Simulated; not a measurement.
**Si$_{2}$N: single-point calculation**

System: Si$_{2}$N (3 atoms in the cell).
Method: DFT, PBE, plane waves, PAW, no spin polarisation.

The structure was made by a generator, so it may or may not be a known phase.

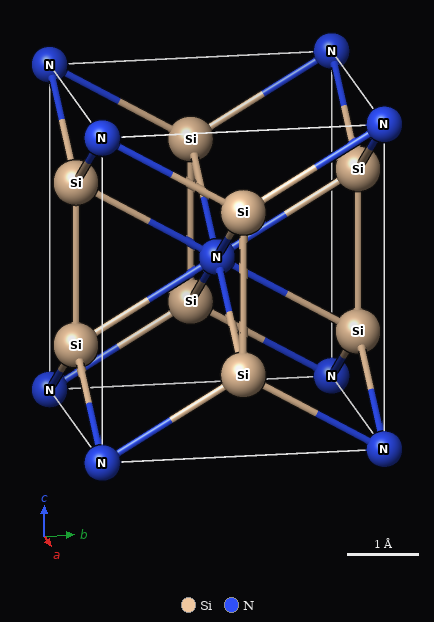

The structure (ball-and-stick view of the cell 2 times as large as that of the calculation, set on its symmetry axes, seen slightly off an axis).

Input
```yaml
crystal:
  lattice:
    - [-2.0455588869, 2.0455588869, 2.3983746777]
    - [2.0455588869, -2.0455588869, 2.3983746777]
    - [2.0455588869, 2.0455588869, -2.3983746777]
  atoms:
    - { symbol: Si, position: [0.75, 0.25, 0.5] }
    - { symbol: Si, position: [0.25, 0.75, 0.5] }
    - { symbol: "N", position: [0.0, 0.0, 0.0] }
basis:
  ecutwfc: "700 eV"
kpoints:
  mp_grid: { grid: [13, 13, 13] }
hamiltonian:
  xc: pbe
scf:
  occupations: { method: gaussian, width: 0.1 }
output:
  forces: true
  eigenvalues: true
  stress: true
```

Run as:
```bash
dft run input.yaml --threads 1 --pin off --max-ram 2048MiB --backend cpu --events-out ev --progress --plain --runs-dir out
```

Log
```
Engine: dft, aarch64-unknown-linux-gnu
Pseudopotentials: kind: paw
Pseudopotential: Si, paw, valence charge 4, recommended cutoff 420 eV (normal), Si.paw
Pseudopotential: N, paw, valence charge 5, recommended cutoff 420 eV (normal), N.paw
Functional definition: PBE
  parameter kappa = 0.804
  parameter beta = 0.06672455060314922
  exchange = pbe_x(kappa = kappa, mu = beta*pi^2/3)
  correlation = pbe_c(beta = beta)
Crystal: 3 atoms, lattice volume = 40.142 Å³
Basis set: ecut = 700 eV, 1675 PW (Γ), exchange–correlation on 72×72×72 points (8 copies of the dense FFT grid, shifted against one another)
Bands: 11, of which v1, the nominal top of the filled ones, is band 7 counted from 1 (6 counted from 0)
Symmetry: 16 space group operations
Space group: I4/mmm (ITA 139), of the structure as read, at distance tolerance 3.4e-5 Å
k-points: 196 of 2197
Non-local potential: Si, projectors of the file, l = 0: 2, l = 1: 2, l = 2: 2
Non-local potential: N, projectors of the file, l = 0: 2, l = 1: 2, l = 2: 1
PAW form: soft (Blöchl's): semilocal exchange-correlation on the pseudo side does not see the compensation charge
PAW one-centre angular grid: Si, 110 points (default); XC on 64 Gauss nodes
PAW one-centre angular grid: N, 110 points (default); XC on 64 Gauss nodes
Initial density: superposition of atomic densities (neutral atoms: chi_scale 0, normalization atom), corrected by the library's trained network
Initial wavefunctions: pseudopotential atomic-orbital guess
Functional: x = pbe(κ = 0.804, μ = 0.2195149727645171), c = pbe(β = 0.06672455060314922)
SCF iter   1: F=—  HF=-1651.421835 eV  |F-HF|=—  |Δ(HF+E_count)|=         —  Δρ=5.57e-3  dr2=1.39e-2  ethr=1.77e-3  ⟨swp⟩=5.3  Hψ=14650  notcnv=0
preconditioner: auto → Kerker (q_TF=auto, 2.261 Å⁻¹)  [metal: Δε(μ)=0.010 eV  Ē_g=9.711 eV  σ=0.100 eV  W_gap=0.06  n_scr=12 (ndim 8)  ℏωp=21.1 eV  f_vac=0.000  D(μ)=1.70/eV (n_scr^D=14)]
SCF iter   2: F=—  HF=-1651.420491 eV  |F-HF|=—  |Δ(HF+E_count)|=   1.34e-3  Δρ=3.02e-3  dr2=4.43e-3  ethr=1.07e-4  ⟨swp⟩=1.0  Hψ=3724  notcnv=0  defer=1
SCF iter   3: F=—  HF=-1651.419869 eV  |F-HF|=—  |Δ(HF+E_count)|=   6.22e-4  Δρ=3.19e-4  dr2=2.72e-5  ethr=3.41e-5  ⟨swp⟩=1.5  Hψ=2472  notcnv=0  defer=1
SCF iter   4: F=—  HF=-1651.419866 eV  |F-HF|=—  |Δ(HF+E_count)|=   2.87e-6  Δρ=7.60e-5  dr2=2.92e-6  ethr=2.09e-7  ⟨swp⟩=2.4  Hψ=3410  notcnv=0  defer=1
SCF iter   5: F=—  HF=-1651.419865 eV  |F-HF|=—  |Δ(HF+E_count)|=   3.85e-7  Δρ=1.80e-5  dr2=1.34e-7  ethr=2.25e-8  ⟨swp⟩=1.5  Hψ=2588  notcnv=0  defer=1
SCF iter   6: F=-1651.419865 eV  HF=-1651.419865 eV  |F-HF|=7.12e-10  |Δ(HF+E_count)|=   4.87e-9  Δρ=2.25e-6  dr2=2.23e-9  ethr=7.69e-10  ⟨swp⟩=5.0  Hψ=8005  notcnv=0
SCF 1 converged in 6 iterations: F = -1651.419865 eV  dr2 = 2.23e-9
  greatest PAW one-centre occupation: 0.846 electrons in one spin orbital (limit 2), on the N atom at site 2 (counted from 0), in its partial waves of l = 0
```

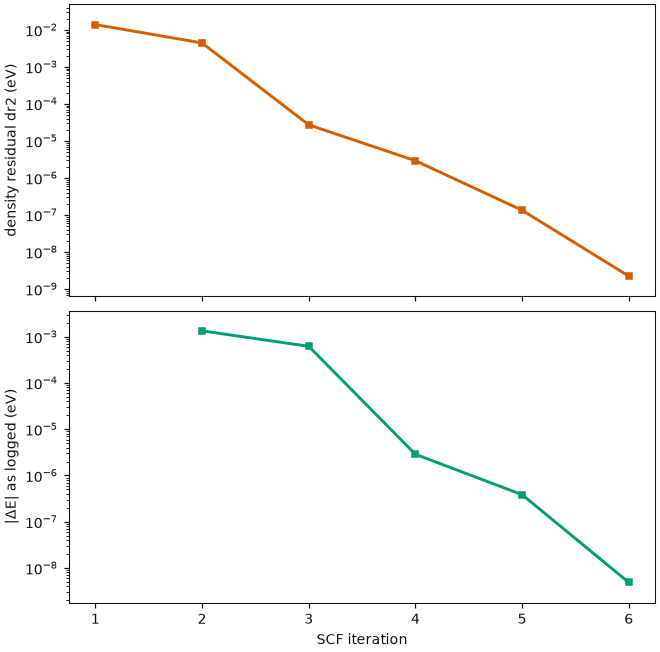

Convergence of the self-consistent field: density residual dr2 and size of the energy change against the SCF iteration. The residual falls at every step.

```
SCF converged after 6 iterations
Free energy (F): -1651.419865 eV
Harris-Foulkes:  -1651.419865 eV  (|F-HF|=7.12e-10)
Internal energy: -1651.411790 eV  (E = F + TS)
E sigma→0 (E₀):  -1651.415828 eV
Entropy (-TS):   -0.008075 eV (-2.692 meV/atom)
Fermi energy:    9.111547 eV
--- Per-component energies (eV) ---
  E_band       = 32.657467
  E_kinetic    = 203.461890
  E_local      = -233.253533  (includes V_loc(G=0)·N_el)
  E_nonlocal   = 98.528905
  E_hartree    = 76.730492
  E_xc         = -169.719379
  E_vxc        = -168.740905  (∫ρ·V_xc dr)
  E_paw        = -1149.644591  (= ΣΔE_a)
  E_vpaw       = -20.799539  (= ΣTr[D̂ρ^β])
  E_aug_tail   = 0.000003  (compensation charges beyond the density's cutoff)
  E_ewald      = -477.515578
  E_smearing   = -0.008075  (= −TS)
  E_closure    = -0.000000  (closes the sum)
  Σ components = -1651.419865   (vs F -1651.419865, Δ=0.00e0)
--- Forces (eV/Å), atoms counted from 1 ---
  atom   1  Si    -0.00000000     0.00000000     0.00000000
  atom   2  Si    -0.00000000    -0.00000000     0.00000000
  atom   3  N     -0.00000000     0.00000000     0.00000000
  max |Σ_I F_I| component: 8.33e-17 eV/Å
--- Stress (GPa, compression-positive) ---
        0.068507       0.000000       0.000000
        0.000000       0.068507       0.000000
        0.000000      -0.000000       0.057406
  P = ⅓ Tr σ = 0.0648 GPa (0.648 kbar)
--- Band table (eV; the first three rows and the last of 196) ---
  k-point 0: bands = ["-7.6557", "1.7418", "4.9157", "4.9157", "5.6879", "6.7739", "9.4589", "9.4589", "9.5442", "12.7359", "12.7359"]
  k-point 1: bands = ["-7.5883", "1.4653", "4.6554", "5.1809", "5.4973", "7.0671", "8.3669", "9.7482", "10.7983", "11.6040", "12.9150"]
  k-point 2: bands = ["-7.3909", "0.8242", "4.1470", "5.0672", "5.7543", "7.4069", "7.6790", "10.2133", "10.4612", "12.2397", "13.4140"]
  k-point 195: bands = ["-5.7591", "0.6341", "1.3236", "2.3092", "2.9571", "4.8265", "11.0236", "11.7684", "11.9170", "15.8305", "15.8328"]
```

Summary

- outcome: converged
- space group (tolerance 0.01 Å): I4/mmm (139)
- electrons treated: 13
- free energy: −1651.4199 eV
- Fermi energy: 9.112 eV
- gap on the k-point mesh: none (metallic)
- pressure: 0.06 GPa
- largest force (length of the vector): under 0.001 eV/Å
- hardware: 1 thread of Arm Neoverse V1, 24 GiB of memory available, shared host
- wall time: 9.8 s
- peak memory: 0.45 GiB

Notes

Settings chosen away from the usual ones: basis.ecutwfc set to 700 eV (from 420); kpoints.mp_grid.grid set to [13, 13, 13] (from [16, 16, 16]). These settings are looser than, or depart from, a standard set-up, so the numbers are not reference values for this system. The cell holds an odd number of electrons but the run has no spin polarisation, so it comes out as a metal.
